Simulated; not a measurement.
# Al2H (doublet): wave-function methods side by side at distance Al1–H3 = 1.478 Å, cc-pVDZ

How much of the correlation energy of Al2H (doublet) does each wave-function method recover here?

Computed with an electronic-structure code, Gaussian basis. Level: cc-pVDZ, core rule «outside noble gas», up to 10 orbitals frozen.

The runs, in order: UHF; CCSD(T) on ROHF; CCSD(T) on UHF; BCCD(T) on ROHF; CISD; CCSDT(Q) on ROHF; CCSDT(Q) on UHF; CASSCF and MRCISD+Q, 3 electrons in 3 orbitals; CASSCF and NEVPT2, 3 electrons in 3 orbitals; CASSCF and MRCISD+Q, 7 electrons in 9 orbitals; CASSCF and NEVPT2, 7 electrons in 9 orbitals.

15 further runs of the same task are left out: 13 that didn't finish, 2 set aside as unsound or not needed.

**1. The geometry**

The geometry derives from a PBE0/def2-TZVP stationary point (not a proven minimum). One bond is set to the value named and the two fragments are kept rigid.

3 atoms, charge 0, spin multiplicity 2.

Atoms are counted from 1 here; the program's logs count them from 0.

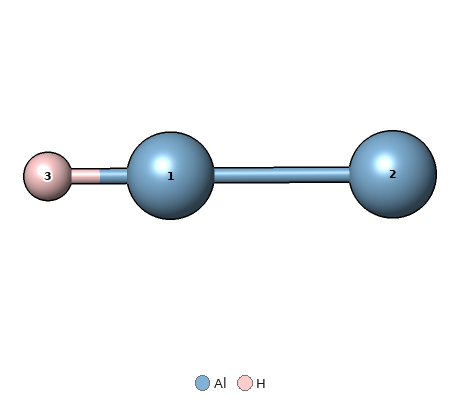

The structure; aluminium light blue, hydrogen pink; atoms are numbered from 1 in the order of the file.

Geometry (Å):

```
Al    0.0000    0.0000    0.3996
Al    0.0000    0.0000   -2.2773
H     0.0000    0.0000    1.8776
```

In the tables R marks a restricted open-shell determinant and U an unrestricted one; 'valence' is the active space of 7 electrons in 9 orbitals; 'pair' is the active space of 3 electrons in 3 orbitals; energies count from the table's Hartree-Fock row.

**2. UHF**

Contents of in.yaml:

```yaml
crystal:
  periodic: [false, false, false]
  atoms:
    - {symbol: Al, position_ang: [0.000000, 0.000000, 0.399646]}
    - {symbol: Al, position_ang: [0.000000, 0.000000, -2.277292]}
    - {symbol: H, position_ang: [0.000000, 0.000000, 1.877646]}
basis:
  gaussian: {orbitals: cc-pVDZ}
magnetization: {spin_polarized: true, initial_magnetization: 1}
hamiltonian: {xc: hf}
output: {orbitals: {seedname: orbitals}}
```

The run is started by

```console
$ dft run in.yaml --threads 1 --pin off --events-out ev --progress --plain --max-ram 2393MiB
```

What it wrote:

```text
Functional definition: HF
  name "HF"
  cite "Fock, Z. Phys. 61, 126 (1930) doi:10.1007/BF01340294"
  parent pbe
  exchange = exact_x
  correlation = 0
406 factors; integrals over basis functions are off by at most 1.2e-3 eV
mean field evaluation 1: about -13178.9877 eV, gradient 5.4e0 eV
mean field evaluation 2: about -13178.9889 eV, gradient 5.4e0 eV
mean field evaluation 4: about -13179.5605 eV, gradient 5.9e-1 eV
mean field evaluation 8: about -13179.5861 eV, gradient 5.0e-2 eV
mean field evaluation 16: about -13179.6312 eV, gradient 5.6e-2 eV
mean field evaluation 32: about -13179.0664 eV, gradient 2.6e0 eV
mean field evaluation 64: about -13179.6182 eV, gradient 2.4e-1 eV
mean field evaluation 96: about -13179.2675 eV, gradient 1.9e0 eV
mean field evaluation 128: about -13177.0761 eV, gradient 2.2e0 eV
mean field evaluation 160: about -13179.4800 eV, gradient 1.9e0 eV
mean field -13179.63163192 eV, -484.3425289979 hartree, gradient 1.8e-5 eV, S^2 1.131269; 3 other end points of the search recorded, 0 dependent functions left out
reference -13179.63163192 eV, -484.3425289979 hartree; 14, 13 occupied and 27, 28 virtual orbitals, 406 factors
Total energy: -13179.63163192 eV, -484.3425289979 hartree
```

It took 0.64 s on 1 thread of Intel Xeon Platinum 8488C, shared host.

From the report: ⟨S²⟩ of the determinant 1.131 (pure doublet: 0.75).

**3. CCSD(T) on ROHF**

in.yaml, as its differences from that of step 2:

```diff
@@ -8,4 +8,3 @@
   gaussian: {orbitals: cc-pVDZ}
-magnetization: {spin_polarized: true, initial_magnetization: 1}
-hamiltonian: {xc: hf}
-output: {orbitals: {seedname: orbitals}}
+magnetization: {spin_polarized: false, initial_magnetization: 1}
+correlation: {method: ccsd_t, electrons: outside_noble_gas}
```

Same command.

What it wrote (excerpt; [...] marks lines left out):

```text
Functional definition: HF
  name "HF"
  cite "Fock, Z. Phys. 61, 126 (1930) doi:10.1007/BF01340294"
  parent pbe
[...]
406 factors; integrals over basis functions are off by at most 1.2e-3 eV
[...]
mean field -13179.51489750 eV, -484.3382390871 hartree, gradient 7.9e-6 eV, S^2 0.750000; 7 other end points of the search recorded, 0 dependent functions left out
[...]
determinant -13179.51489750 eV, -484.3382390871 hartree, with singles and doubles -13183.04962043 eV, -484.4681377590 hartree
determinant -13177.59273389 eV, -484.2676008773 hartree, with singles and doubles -13181.32299093 eV, -484.4046852950 hartree
determinant -13177.05897954 eV, -484.2479857668 hartree, with singles and doubles -13180.86239132 eV, -484.3877585714 hartree
determinant -13176.57343830 eV, -484.2301424553 hartree, with singles and doubles -13180.42794083 eV, -484.3717928107 hartree
10 core orbitals not correlated: weight in the atoms' cores, before any rotation towards them, 1.000 or more for the frozen orbitals, at most 0.000 for the correlated occupied ones
reference -13179.51489750 eV, -484.3382390871 hartree; 4, 3 occupied and 27, 28 virtual orbitals, 406 factors
second order -2.60457153 eV of doubles, -0.03196566 eV of singles
cycle   1  -3.53450116 eV  change    2.2e-4 eV  update   1.0e-3
[...]
cycle   9  -3.53445167 eV  change    3.1e-6 eV  update   1.1e-6
perturbative correction -0.12215986 eV, -0.0044892920 hartree
Total energy: -13183.17150903 eV, -484.4726170821 hartree
```

Wall time 1.2 s (1 thread of Intel Xeon Platinum 8488C, shared host).

From the report: correlation -3.6566 eV; T1 0.023; largest double amplitude 0.07.

**4. CCSD(T) on UHF**

in.yaml, as its differences from that of step 3:

```diff
@@ -8,3 +8,3 @@
   gaussian: {orbitals: cc-pVDZ}
-magnetization: {spin_polarized: false, initial_magnetization: 1}
+magnetization: {spin_polarized: true, initial_magnetization: 1}
 correlation: {method: ccsd_t, electrons: outside_noble_gas}
```

The command is unchanged.

What it wrote (excerpt; [...] marks lines left out):

```text
Functional definition: HF
  name "HF"
  cite "Fock, Z. Phys. 61, 126 (1930) doi:10.1007/BF01340294"
  parent pbe
[...]
406 factors; integrals over basis functions are off by at most 1.2e-3 eV
[...]
mean field -13179.63163192 eV, -484.3425289979 hartree, gradient 2.8e-6 eV, S^2 1.131266; 20 other end points of the search recorded, 0 dependent functions left out
determinant -13179.63163192 eV, -484.3425289979 hartree, with singles and doubles -13183.01570769 eV, -484.4668914887 hartree
determinant -13178.51628627 eV, -484.3015408011 hartree, with singles and doubles -13181.75740681 eV, -484.4206497844 hartree
determinant -13178.49968657 eV, -484.3009307736 hartree, with singles and doubles -13181.74693163 eV, -484.4202648285 hartree
determinant -13178.45702332 eV, -484.2993629278 hartree, with singles and doubles -13181.76766485 eV, -484.4210267602 hartree
[...]
determinant -13176.70017331 eV, -484.2347998809 hartree, with singles and doubles -13180.43198306 eV, -484.3719413597 hartree
determinant -13179.58610137 eV, -484.3408557811 hartree, with singles and doubles -13183.05144593 eV, -484.4682048448 hartree
determinant -13179.63163192 eV, -484.3425289979 hartree, with singles and doubles -13183.03988629 eV, -484.4677800357 hartree
determinant -13179.58610137 eV, -484.3408557811 hartree, with singles and doubles -13183.05106017 eV, -484.4681906683 hartree
10 core orbitals not correlated: weight in the atoms' cores, before any rotation towards them, 1.000 or more for the frozen orbitals, at most 0.000 for the correlated occupied ones
reference -13179.58610137 eV, -484.3408557811 hartree; 4, 3 occupied and 27, 28 virtual orbitals, 406 factors
second order -2.54617034 eV of doubles, -0.00000000 eV of singles
cycle   1  -3.46495583 eV  change    3.0e-6 eV  update   2.3e-6
perturbative correction -0.11969789 eV, -0.0043988162 hartree
Total energy: -13183.17075509 eV, -484.4725893754 hartree
```

Wall time 3 s (1 thread of Intel Xeon Platinum 8488C, shared host).

From the report: ⟨S²⟩ of the determinant 0.779 (pure doublet: 0.75); correlation -3.5847 eV; T1 0.027; largest double amplitude 0.07.

**5. BCCD(T) on ROHF**

in.yaml, as its differences from that of step 4:

```diff
@@ -8,3 +8,3 @@
   gaussian: {orbitals: cc-pVDZ}
-magnetization: {spin_polarized: true, initial_magnetization: 1}
-correlation: {method: ccsd_t, electrons: outside_noble_gas}
+magnetization: {spin_polarized: false, initial_magnetization: 1}
+correlation: {method: bccd_t, electrons: outside_noble_gas}
```

Same command.

What it wrote (excerpt; [...] marks lines left out):

```text
Functional definition: HF
  name "HF"
  cite "Fock, Z. Phys. 61, 126 (1930) doi:10.1007/BF01340294"
  parent pbe
[...]
406 factors; integrals over basis functions are off by at most 1.2e-3 eV
[...]
mean field -13179.51489750 eV, -484.3382390871 hartree, gradient 7.9e-6 eV, S^2 0.750000; 7 other end points of the search recorded, 0 dependent functions left out
[...]
determinant -13179.51489750 eV, -484.3382390871 hartree, with singles and doubles -13183.04962043 eV, -484.4681377590 hartree
determinant -13177.59273389 eV, -484.2676008773 hartree, with singles and doubles -13181.32299093 eV, -484.4046852950 hartree
determinant -13177.05897954 eV, -484.2479857668 hartree, with singles and doubles -13180.86239132 eV, -484.3877585714 hartree
determinant -13176.57343830 eV, -484.2301424553 hartree, with singles and doubles -13180.42794083 eV, -484.3717928107 hartree
10 core orbitals not correlated: weight in the atoms' cores, before any rotation towards them, 1.000 or more for the frozen orbitals, at most 0.000 for the correlated occupied ones
reference -13179.51489750 eV, -484.3382390871 hartree; 4, 3 occupied and 27, 28 virtual orbitals, 406 factors
second order -2.60457153 eV of doubles, -0.03196566 eV of singles
cycle   1  -3.53459124 eV  change    1.3e-4 eV  update   4.3e-3
[...]
cycle  10  -3.53250320 eV  change    1.1e-6 eV  update   4.2e-6
perturbative correction -0.12461510 eV, -0.0045795204 hartree
Total energy: -13183.17201580 eV, -484.4726357057 hartree
```

Wall time 1.3 s (1 thread of Intel Xeon Platinum 8488C, shared host).

From the report: correlation -3.6571 eV; largest double amplitude 0.07.

**6. CISD**

in.yaml, as its differences from that of step 5:

```diff
@@ -9,2 +9,2 @@
 magnetization: {spin_polarized: false, initial_magnetization: 1}
-correlation: {method: bccd_t, electrons: outside_noble_gas}
+correlation: {active_space: {ras: {orbitals: [3, 1, 27], electrons: 7, max_holes: 2, max_particles: 2}, fixed_orbitals: true}}
```

Same command.

What it wrote:

```text
Functional definition: HF
  name "HF"
  cite "Fock, Z. Phys. 61, 126 (1930) doi:10.1007/BF01340294"
  parent pbe
  exchange = exact_x
  correlation = 0
406 factors; integrals over basis functions are off by at most 1.2e-3 eV
mean field evaluation 1: about -13178.9870 eV, gradient 7.1e0 eV
mean field evaluation 2: about -13178.9881 eV, gradient 7.1e0 eV
mean field evaluation 4: about -13179.4972 eV, gradient 8.1e-1 eV
mean field evaluation 8: about -13179.5149 eV, gradient 6.0e-3 eV
mean field evaluation 16: about -13179.5149 eV, gradient 1.1e-3 eV
mean field -13179.51489750 eV, -484.3382390871 hartree, gradient 7.9e-6 eV, S^2 0.750000; 4 other end points of the search recorded, 0 dependent functions left out
reference -13179.51489750 eV, -484.3382390871 hartree; 14, 13 occupied and 27, 28 virtual orbitals, 406 factors
state -13182.80894933 eV, -484.4592932589 hartree
Total energy: -13182.80894933 eV, -484.4592932589 hartree
```

It took 0.6 s on 1 thread of Intel Xeon Platinum 8488C, shared host.

From the report: 5,302 determinants.

**7. CCSDT(Q) on ROHF**

in.yaml, as its differences from that of step 6:

```diff
@@ -9,2 +9,2 @@
 magnetization: {spin_polarized: false, initial_magnetization: 1}
-correlation: {active_space: {ras: {orbitals: [3, 1, 27], electrons: 7, max_holes: 2, max_particles: 2}, fixed_orbitals: true}}
+correlation: {method: ccsdt_q, electrons: outside_noble_gas}
```

Same command.

What it wrote (excerpt; [...] marks lines left out):

```text
Functional definition: HF
  name "HF"
  cite "Fock, Z. Phys. 61, 126 (1930) doi:10.1007/BF01340294"
  parent pbe
[...]
743 factors; integrals over basis functions are off by at most 1.9e-7 eV
[...]
mean field -13179.51492062 eV, -484.3382399368 hartree, gradient 9.2e-6 eV, S^2 0.750000; 7 other end points of the search recorded, 0 dependent functions left out
[...]
determinant -13179.51492062 eV, -484.3382399368 hartree, with singles and doubles -13183.04965711 eV, -484.4681391068 hartree
determinant -13177.59275119 eV, -484.2676015130 hartree, with singles and doubles -13181.32301529 eV, -484.4046861903 hartree
determinant -13177.05899554 eV, -484.2479863548 hartree, with singles and doubles -13180.86242732 eV, -484.3877598946 hartree
determinant -13176.57346857 eV, -484.2301435676 hartree, with singles and doubles -13180.42799165 eV, -484.3717946783 hartree
10 core orbitals not correlated: weight in the atoms' cores, before any rotation towards them, 1.000 or more for the frozen orbitals, at most 0.000 for the correlated occupied ones
reference -13179.51492062 eV, -484.3382399368 hartree; 4, 3 occupied and 27, 28 virtual orbitals, 743 factors
second order -2.60460714 eV of doubles, -0.03196570 eV of singles
cycle   1  -3.24320068 eV  change   -6.1e-1 eV  update   9.1e-2
[...]
cycle  20  -3.69708777 eV  change   -3.1e-7 eV  update   1.7e-7
perturbative correction -0.00706721 eV, -0.0002597153 hartree
Total energy: -13183.21907561 eV, -484.4743651218 hartree
```

It took 4.3 s on 1 thread of Intel Xeon Platinum 8488C, shared host.

From the report: correlation -3.7042 eV; T1 0.025; largest double amplitude 0.09.

**8. CCSDT(Q) on UHF**

in.yaml, as its differences from that of step 7:

```diff
@@ -8,3 +8,3 @@
   gaussian: {orbitals: cc-pVDZ}
-magnetization: {spin_polarized: false, initial_magnetization: 1}
+magnetization: {spin_polarized: true, initial_magnetization: 1}
 correlation: {method: ccsdt_q, electrons: outside_noble_gas}
```

Same command.

What it wrote (excerpt; [...] marks lines left out):

```text
Functional definition: HF
  name "HF"
  cite "Fock, Z. Phys. 61, 126 (1930) doi:10.1007/BF01340294"
  parent pbe
[...]
743 factors; integrals over basis functions are off by at most 1.9e-7 eV
[...]
mean field -13179.63165844 eV, -484.3425299725 hartree, gradient 2.7e-6 eV, S^2 1.131276; 20 other end points of the search recorded, 0 dependent functions left out
determinant -13179.63165844 eV, -484.3425299725 hartree, with singles and doubles -13183.01574240 eV, -484.4668927641 hartree
determinant -13178.51631733 eV, -484.3015419428 hartree, with singles and doubles -13181.75743318 eV, -484.4206507533 hartree
determinant -13178.49971459 eV, -484.3009318032 hartree, with singles and doubles -13181.74695783 eV, -484.4202657913 hartree
determinant -13178.45705415 eV, -484.2993640609 hartree, with singles and doubles -13181.76769221 eV, -484.4210277658 hartree
[...]
determinant -13179.58612519 eV, -484.3408566566 hartree, with singles and doubles -13183.05148204 eV, -484.4682061716 hartree
determinant -13179.63165844 eV, -484.3425299725 hartree, with singles and doubles -13183.03992093 eV, -484.4677813087 hartree
determinant -13179.58612519 eV, -484.3408566566 hartree, with singles and doubles -13183.05109600 eV, -484.4681919850 hartree
10 core orbitals not correlated: weight in the atoms' cores, before any rotation towards them, 1.000 or more for the frozen orbitals, at most 0.000 for the correlated occupied ones
reference -13179.58612519 eV, -484.3408566566 hartree; 4, 3 occupied and 27, 28 virtual orbitals, 743 factors
second order -2.54620408 eV of doubles, -0.00000000 eV of singles
cycle   1  -3.14916342 eV  change   -6.0e-1 eV  update   9.2e-2
[...]
cycle  20  -3.62600907 eV  change   -3.4e-7 eV  update   2.0e-7
perturbative correction -0.00705576 eV, -0.0002592943 hartree
Total energy: -13183.21919002 eV, -484.4743693263 hartree
```

Run time: 6.5 s. Hardware: 1 thread of Intel Xeon Platinum 8488C, shared host.

From the report: ⟨S²⟩ of the determinant 0.779 (pure doublet: 0.75); correlation -3.6331 eV; T1 0.031; largest double amplitude 0.09.

(Continued in part 2 of 2.)
